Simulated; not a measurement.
# Neighbours in RbSn₂Br₅, shell by shell

RbSn₂Br₅ (space group I4/mcm, No. 140), with a = 8.215 Å and c = 14.853 Å. This is the relaxed structure, by PBEsol.

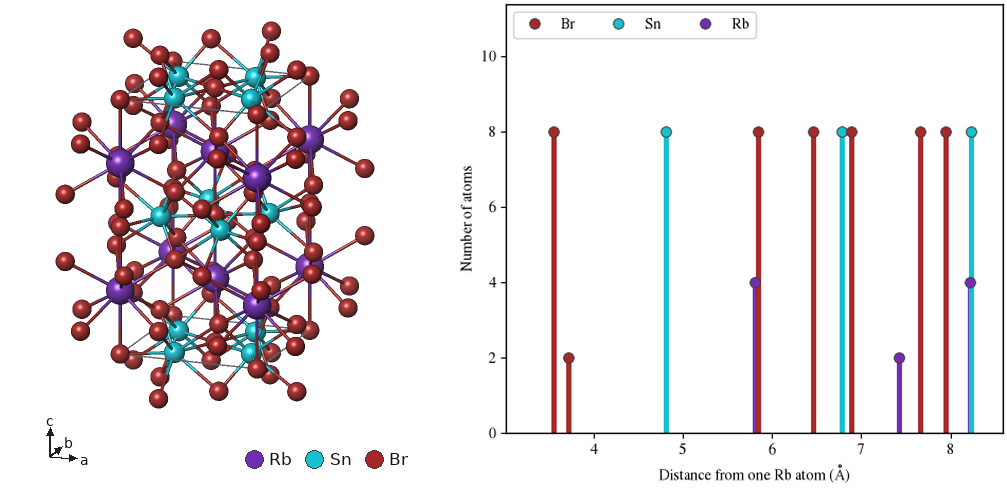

Counting outward from one Rb, the atoms come in shells: 8 Br at 3.55 Å, 2 Br at 3.71 Å, 8 Sn at 4.81 Å and 4 Rb at 5.81 Å. A pair distribution function has its peaks at these distances, each broadened by the atoms' motion. The nearest other Rb atoms lie 5.81 Å away, 1.63 times as far as the first shell.

| distance (Å) | element | atoms |
| --- | --- | --- |
| 3.553 | Br | 8 |
| 3.713 | Br | 2 |
| 4.807 | Sn | 8 |
| 5.809 | Rb | 4 |
| 5.838 | Br | 8 |
| 6.462 | Br | 8 |
| 6.778 | Sn | 8 |
| 6.894 | Br | 8 |
| 7.426 | Rb | 2 |
| 7.659 | Br | 8 |
| 7.950 | Br | 8 |
| 8.215 | Rb | 4 |
| 8.231 | Sn | 8 |

Whether RbSn₂Br₅ takes this structure at room conditions isn't tested here.

Run time: 5.7 min on 1 thread of Arm Neoverse V1, shared host (cell relaxation, PBEsol, RbSn2Br5, 16 atoms, k-mesh 5×5×5, cutoff 420 eV).
